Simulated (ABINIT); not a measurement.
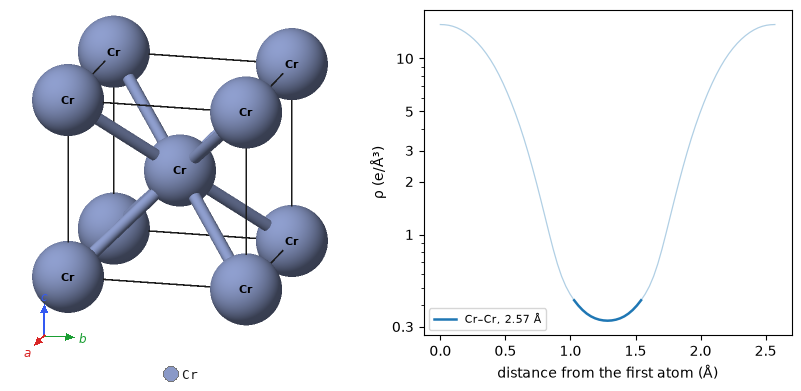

Cr. Valence pseudo-density along straight lines between neighbouring atoms. Thin, pale parts lie inside the atomic spheres. The structure is drawn too.

Space group Im-3m; a structure from a database of computed crystals, not necessarily the ambient phase; computed pressure about −34 GPa in this cell; spin-polarised.

The calculation used ABINIT 10.8.3, Kohn-Sham DFT of a periodic cell, SOGGA, JTH PAW PBE v2.0.

In a PAW calculation such maps are meaningful between the atoms, not at the nuclei.

The calculation's input:

```
ndtset 2

pp_dirpath "./"
pseudos "Cr.GGA_PBE-JTH.xml"

acell 4.8587547043 4.8587547043 4.8587547043
rprim
    -0.5773502692     0.5773502692     0.5773502692
     0.5773502692    -0.5773502692     0.5773502692
     0.5773502692     0.5773502692    -0.5773502692
ntypat 1
znucl 24
natom 1
typat 1
xred
     0.0000000000     0.0000000000     0.0000000000

ecut 625.861884 eV
pawecutdg 45.0

ixc -150130

occopt 3
tsmear 0.05 eV

nsppol 2
spinat
     0.0000000000     0.0000000000     3.0000000000

nstep 100

iomode 3
prtwf 0
prteig 0
prtebands 0
enunit 1
prtden1 1
prtvha1 1
prtvclmb1 1
prtpot1 1

kptopt1 1
ngkpt1 12 12 12
nshiftk1 1
shiftk1 0.0 0.0 0.0
nband1 12
tolvrs1 1.0e-9

iscf2 -2
getden2 1
nband2 18
nbdbuf2 4
tolwfr2 1.0e-11
kptopt2 -5
ndivsm2 6
prteig2 1
prtvol2 -3
kptbounds2
     0.0000000000     0.0000000000     0.0000000000
     0.5000000000    -0.5000000000     0.5000000000
     0.0000000000     0.0000000000     0.5000000000
     0.0000000000     0.0000000000     0.0000000000
     0.2500000000     0.2500000000     0.2500000000
     0.5000000000    -0.5000000000     0.5000000000
```

Run with:

```sh
abinit run.abi > log 2>&1
```

Below, planes, directions and counts refer to the conventional cell (a = 2.97 Å, b = 2.97 Å, c = 2.97 Å, α = 90.00°, β = 90.00°, γ = 90.00°).

What can be read from the curves?

Answer. Cr–Cr (2.57 Å): ρ is about 0.32 e/Å³ halfway.

The SOGGA band structure behind this took 63 s of wall time on one thread of Arm Neoverse V1. The host was shared with other jobs.
